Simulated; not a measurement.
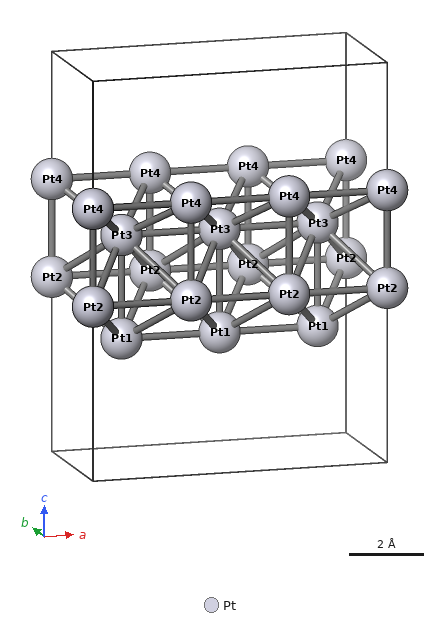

Fig. 1: The structure (ball-and-stick view of the 3 × 1 repeat of the cell, with the vacuum cut short, seen slightly off an axis; atoms are numbered from 1 in the order of the input). An atom can appear more than once, as a periodic image. Near neighbours in the periodic cell (some may lie outside the picture): Pt has 7 Pt at 2.69 to 2.87 Å; Pt has 11 Pt at 2.69 to 2.87 Å.

Run report: Pt, single-point calculation

The run: single-point calculation of Pt (slab, 4 atoms in the cell). Method and program: DFT, PBEsol, plane waves, PAW, PAW set soft_1, no spin polarisation.

The structure derives from an entry of the Crystallography Open Database. Figures and captions count atoms from 1; the log counts them from 0 in places.

Input:
```yaml
crystal:
  lattice:
    - [2.7704032196, 0.0, 0.0]
    - [0.0, 3.9179418064, 0.0]
    - [0.0, 0.0, 18.1556048294]
  atoms:
    - { symbol: Pt, position: [0.5, 0.5, 0.3855558692] }
    - { symbol: Pt, position: [0.0, 0.0, 0.4618519564] }
    - { symbol: Pt, position: [0.5, 0.5, 0.5436181347] }
    - { symbol: Pt, position: [0.0, 0.0, 0.6112148295] }
basis:
  ecutwfc: 420
kpoints:
  mp_grid: { grid: [10, 7, 1] }
hamiltonian:
  xc: pbesol
  pseudopotentials: { kind: paw, paw: { folder: soft_1 } }
scf:
  occupations: { method: gaussian, width: 0.1 }
  lower_state_search: light
output:
  forces: true
  eigenvalues: true
efield:
  axis: 3
  dipole_correction: true
  ramp_width: 0.04
```

Hardware: 1 thread of Arm Neoverse V2, 24 GiB of memory available, shared host.

Launch command:
```bash
dft run input.yaml --threads 1 --pin off --max-ram 3072MiB --backend cpu --events-out ev --progress --plain --runs-dir out
```

The program's output:
```
Warning: [file] the record states the generating functional pbe (its physics header spells it `PBE`), which answers neither for hamiltonian.xc's functional nor for the pbesol family's — results may be inconsistent (PPs are generated against a specific XC)
Engine: dft, aarch64-unknown-linux-gnu
Pseudopotentials: kind: paw
Pseudopotential: Pt, paw, valence charge 18, recommended cutoff 420 eV (normal), [file]
Functional definition: PBEsol
  exchange = pbesol_x
  correlation = pbesol_c
Crystal: 4 atoms, lattice volume = 197.066 Å³
Basis set: ecut = 420 eV, 3865 PW (Γ), exchange–correlation on 40×54×250 points (8 copies of the dense FFT grid, shifted against one another)
Bands: 44, of which v1, the nominal top of the filled ones, is band 36 counted from 1 (35 counted from 0)
Symmetry: 4 space group operations
Space group: Pmm2 (ITA 25), of the structure as read, at distance tolerance 5.8e-5 Å
k-points: 24 of 70
Non-local potential: Pt, projectors of the file, l = 0: 3, l = 1: 2, l = 2: 2, l = 3: 1
PAW form: soft (Blöchl's): semilocal exchange-correlation on the pseudo side does not see the compensation charge
PAW frozen core: Pt, regenerated for the run's functional, and the local potential with it (the file was generated under x = pbe(κ = 0.804, μ = 0.2195149727645171), c = pbe(β = 0.06672455060314922))
PAW one-centre angular grid: Pt, 590 points (default); XC on 64 Gauss nodes
Initial density: superposition of atomic densities (neutral atoms: chi_scale 0, normalization atom)
Initial wavefunctions: pseudopotential atomic-orbital guess
Functional: x = pbesol(κ = 0.804, μ = 0.12345679012345678), c = pbesol(β = 0.046)
SCF iter   1: F=—  HF=-49539.953062 eV  |F-HF|=—  |Δ(HF+E_count)|=         —  Δρ=5.36e-2  dr2=6.32e0  ethr=3.10e-3  p=-0.000 e·Å  D=-2.37e-6 V/Å  ΔV_dip=0.00 eV  dr2_dipole=1.02e-1  V_vac-E_F(+/−)=4.87/4.87 eV  ⟨swp⟩=8.4  Hψ=4661  notcnv=0  defer=7
efield: sawtooth ramp at fractional position 0.9784 (placed from the atoms, in the widest stretch of the axis that holds none; the zero of the levels goes with the place), width 0.0400; the density the first Hamiltonian is built on has a dipole p = -0.000 e·Å; the dipole correction subtracts the counter field D = -2.37e-6 V/Å, which shifts the + side's vacuum level by +0.00 eV against the − side's; the planar-averaged density in the ramp window peaks in size at 1.3e-5 e/Å³
preconditioner: auto → LDOS  [metal: Δε(μ)=0.011 eV  Ē_g=6.930 eV  σ=0.100 eV  W_gap=0.06  n_scr=36 (ndim 8)  ℏωp=16.7 eV  f_vac=0.603  D(μ)=6.59/eV (n_scr^D=46)  β→1.0]
SCF iter   2: F=—  HF=-49539.568573 eV  |F-HF|=—  |Δ(HF+E_count)|=   3.84e-1  Δρ=4.08e-2  dr2=4.27e0  ethr=3.10e-3  p=0.016 e·Å  D=1.47e-2 V/Å  ΔV_dip=-0.27 eV  dr2_dipole=1.93e-2  V_vac-E_F(+/−)=5.24/5.50 eV  ⟨swp⟩=3.0  Hψ=2842  notcnv=0  defer=50
SCF iter   3: F=—  HF=-49538.366553 eV  |F-HF|=—  |Δ(HF+E_count)|=    1.20e0  Δρ=9.85e-3  dr2=2.83e-1  ethr=3.10e-3  p=0.012 e·Å  D=1.08e-2 V/Å  ΔV_dip=-0.20 eV  dr2_dipole=1.02e-5  V_vac-E_F(+/−)=5.37/5.57 eV  ⟨swp⟩=2.1  Hψ=2127  notcnv=0  defer=54
SCF iter   4: F=—  HF=-49538.313690 eV  |F-HF|=—  |Δ(HF+E_count)|=   5.29e-2  Δρ=3.46e-3  dr2=1.23e-1  ethr=3.93e-4  p=0.009 e·Å  D=7.89e-3 V/Å  ΔV_dip=-0.14 eV  dr2_dipole=6.02e-5  V_vac-E_F(+/−)=5.35/5.49 eV  ⟨swp⟩=2.6  Hψ=1973  notcnv=0  defer=52
SCF iter   5: F=—  HF=-49538.304429 eV  |F-HF|=—  |Δ(HF+E_count)|=   9.26e-3  Δρ=1.85e-3  dr2=2.17e-2  ethr=1.72e-4  p=0.008 e·Å  D=7.54e-3 V/Å  ΔV_dip=-0.14 eV  dr2_dipole=4.05e-4  V_vac-E_F(+/−)=5.43/5.57 eV  ⟨swp⟩=2.0  Hψ=1260  notcnv=0  defer=52
SCF iter   6: F=—  HF=-49538.303343 eV  |F-HF|=—  |Δ(HF+E_count)|=   1.09e-3  Δρ=5.25e-4  dr2=1.24e-3  ethr=3.01e-5  p=0.008 e·Å  D=6.89e-3 V/Å  ΔV_dip=-0.13 eV  dr2_dipole=7.86e-5  V_vac-E_F(+/−)=5.46/5.59 eV  ⟨swp⟩=1.8  Hψ=1190  notcnv=0  defer=52
SCF iter   7: F=—  HF=-49538.303344 eV  |F-HF|=—  |Δ(HF+E_count)|=   8.48e-7  Δρ=1.81e-4  dr2=8.18e-5  ethr=1.72e-6  p=0.007 e·Å  D=6.49e-3 V/Å  ΔV_dip=-0.12 eV  dr2_dipole=1.11e-6  V_vac-E_F(+/−)=5.46/5.58 eV  ⟨swp⟩=2.0  Hψ=1396  notcnv=0  defer=52
SCF iter   8: F=—  HF=-49538.303396 eV  |F-HF|=—  |Δ(HF+E_count)|=   5.22e-5  Δρ=5.44e-5  dr2=1.34e-5  ethr=1.14e-7  p=0.007 e·Å  D=6.74e-3 V/Å  ΔV_dip=-0.12 eV  dr2_dipole=2.72e-6  V_vac-E_F(+/−)=5.46/5.58 eV  ⟨swp⟩=2.0  Hψ=1526  notcnv=0  defer=52
SCF iter   9: F=—  HF=-49538.303395 eV  |F-HF|=—  |Δ(HF+E_count)|=   9.23e-7  Δρ=2.40e-5  dr2=2.09e-6  ethr=1.86e-8  p=0.007 e·Å  D=6.66e-3 V/Å  ΔV_dip=-0.12 eV  dr2_dipole=4.48e-9  V_vac-E_F(+/−)=5.46/5.58 eV  ⟨swp⟩=2.0  Hψ=1375  notcnv=0  defer=52
SCF iter  10: F=—  HF=-49538.303395 eV  |F-HF|=—  |Δ(HF+E_count)|=   2.39e-8  Δρ=8.91e-6  dr2=2.46e-7  ethr=2.90e-9  p=0.007 e·Å  D=6.69e-3 V/Å  ΔV_dip=-0.12 eV  dr2_dipole=4.84e-12  V_vac-E_F(+/−)=5.46/5.58 eV  ⟨swp⟩=2.0  Hψ=1470  notcnv=0  defer=52
SCF iter  11: F=-49538.303395 eV  HF=-49538.303395 eV  |F-HF|=3.46e-8  |Δ(HF+E_count)|=   9.91e-8  Δρ=3.94e-6  dr2=6.49e-8  ethr=1.39e-10  p=0.007 e·Å  D=6.68e-3 V/Å  ΔV_dip=-0.12 eV  dr2_dipole=1.63e-9  V_vac-E_F(+/−)=5.46/5.58 eV  ⟨swp⟩=13.9  Hψ=4913  notcnv=0
SCF 1 converged in 11 iterations: F = -49538.303395 eV  dr2 = 6.49e-8
  greatest PAW one-centre occupation: 1.000 electrons in one spin orbital (limit 2), on the Pt atom at site 2 (counted from 0), in its partial waves of l = 0
```

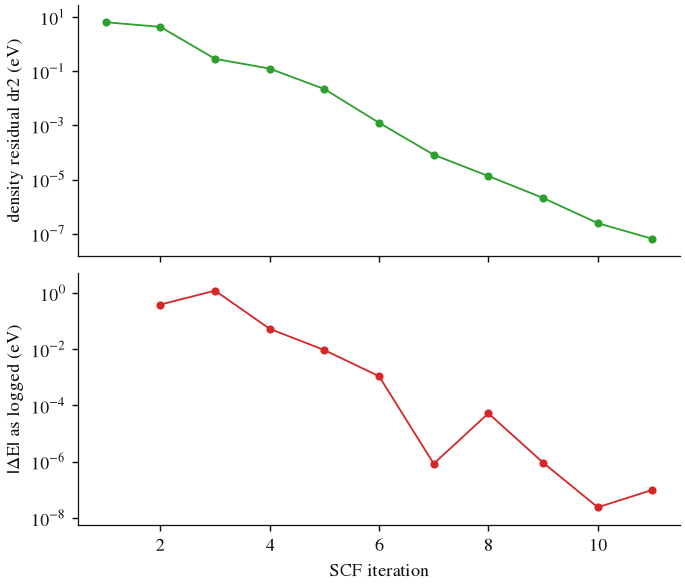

Fig. 2: Convergence of the self-consistent field: density residual dr2 and size of the energy change against the SCF iteration. The residual falls at every step.

```
SCF converged after 11 iterations
Free energy (F): -49538.303395 eV
Harris-Foulkes:  -49538.303395 eV  (|F-HF|=3.46e-8)
Internal energy: -49538.266066 eV  (E = F + TS)
E sigma→0 (E₀):  -49538.284731 eV
Entropy (-TS):   -0.037329 eV (-9.332 meV/atom)
Fermi energy:    3.215072 eV
Dipole field:    D = 0.006738 V/Å  (p = 0.007338 e·Å, saw-weighted, corrected)
Work function:   Φ+ = 5.4593 eV   Φ− = 5.5817 eV
Levels:          The Fermi level and band energies are counted from a zero that moves with the ramp; work functions are not
--- Per-component energies (eV) ---
  E_band       = -1927.226788
  E_kinetic    = 2381.497681
  E_local      = -69928.268812  (includes V_loc(G=0)·N_el)
  E_nonlocal   = 829.646930
  E_hartree    = 33572.962806
  E_xc         = -917.980479
  E_vxc        = -1075.380747  (∫ρ·V_xc dr)
  E_paw        = -37383.711490  (= ΣΔE_a)
  E_vpaw       = -1280.628464  (= ΣTr[D̂ρ^β])
  E_aug_tail   = 0.004522  (compensation charges beyond the density's cutoff)
  E_efield     = 0.000025  (sawtooth field / dipole correction)
  E_vefield    = -0.019105  (∫n·V_field dr)
  E_ewald      = 21906.434626
  E_core_change = 1.148125  (= ΣΔE_core)
  E_smearing   = -0.037329  (= −TS)
  E_closure    = 0.000000  (closes the sum)
  Σ components = -49538.303395   (vs F -49538.303395, Δ=0.00e0)
--- Forces (eV/Å), atoms counted from 1 ---
  atom   1  Pt     0.00000000     0.00000000     1.02750750
  atom   2  Pt     0.00000000     0.00000000    -1.02766630
  atom   3  Pt     0.00000000     0.00000000    -0.00095975
  atom   4  Pt     0.00000000     0.00000000     0.00106888
  max |Σ_I F_I| component: 4.97e-5 eV/Å
--- Band table (eV; the first three rows and the last of 24) ---
  k-point 0: bands = ["-95.3698", "-95.3007", "-94.6308", "-94.4074", "-49.6260", "-49.4177", "-49.4002", "-49.3555", "-49.3076", "-49.2824", "-48.7946", "-48.7695", "-48.5875", "-48.5387", "-48.5245", "-48.2981", "-5.6712", "-3.2223", "-3.1358", "-2.0307", "-1.9223", "-0.9032", "-0.4674", "-0.4560", "-0.0432", "0.1735", "0.2283", "0.7271", "1.1777", "1.2536", "1.4640", "1.8310", "2.4140", "2.5663", "2.6683", "2.9771", "3.1128", "3.6727", "3.7145", "6.9108", "7.2684", "8.4333", "9.4097", "9.7924"]
  k-point 1: bands = ["-95.3695", "-95.3009", "-94.6309", "-94.4075", "-49.6210", "-49.4281", "-49.4143", "-49.3312", "-49.3092", "-49.2858", "-48.7959", "-48.7716", "-48.5881", "-48.5411", "-48.5211", "-48.2969", "-5.4380", "-3.2523", "-3.0429", "-2.1660", "-1.8772", "-0.7945", "-0.5568", "-0.1819", "-0.0205", "0.2539", "0.4773", "0.5860", "0.7154", "1.3135", "1.7072", "1.8130", "2.3666", "2.5281", "2.6420", "2.9350", "3.2987", "3.5843", "3.8239", "5.9096", "7.0305", "8.6418", "9.4262", "9.6619"]
  k-point 2: bands = ["-95.3689", "-95.3013", "-94.6310", "-94.4075", "-49.6091", "-49.4632", "-49.4061", "-49.3134", "-49.3063", "-49.2925", "-48.7989", "-48.7756", "-48.5892", "-48.5443", "-48.5156", "-48.2944", "-4.7977", "-3.3473", "-2.8251", "-2.4326", "-1.6426", "-0.7037", "-0.4967", "-0.1304", "0.0083", "0.3491", "0.3804", "0.7464", "0.9715", "1.1525", "1.5335", "1.9295", "2.3221", "2.6035", "2.7074", "2.9844", "3.3980", "3.5100", "3.9956", "4.2124", "6.7371", "7.0567", "9.2527", "9.8703"]
  k-point 23: bands = ["-95.3571", "-95.2905", "-94.6198", "-94.3962", "-49.6894", "-49.6439", "-49.4967", "-49.4022", "-49.2948", "-49.2905", "-49.0167", "-48.8254", "-48.7625", "-48.5239", "-48.5037", "-48.2768", "-3.0324", "-2.8415", "-1.7830", "-1.5725", "-1.2333", "-1.0219", "-0.5216", "-0.5002", "0.1463", "0.2223", "0.3776", "0.6904", "1.7961", "1.8848", "2.2287", "2.2771", "3.2359", "3.2625", "3.3760", "3.4576", "5.0744", "5.0911", "8.4674", "8.5713", "9.2185", "9.2909", "9.3025", "9.4435"]
```

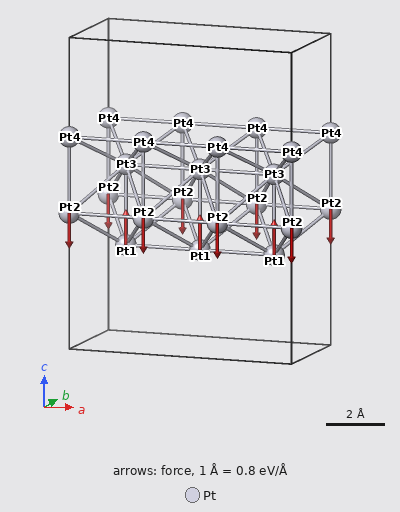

Fig. 3: Forces on the atoms as red arrows (ball-and-stick view of the 3 × 1 repeat of the cell, with the vacuum cut short, seen slightly off an axis; atoms are numbered from 1 in the order of the input); the smallest are left out. The largest act on Pt1, Pt2 (1.03 eV/Å). The geometry is not a stationary point of this energy.

Summary:

| quantity | value |
| --- | --- |
| outcome | converged |
| electrons treated | 72 |
| free energy | −49538.3034 eV |
| Fermi energy | 3.215 eV |
| gap on the k-point mesh | none (metallic) |
| largest force (length of the vector) | 1.028 eV/Å |
| wall time | 18 s |
| peak memory | 0.42 GiB |

Settings chosen away from the usual ones: scf.lower_state_search set to light. The program warns: the PAW datasets were made with another functional. Spin–orbit coupling is left out, which matters for Pt.
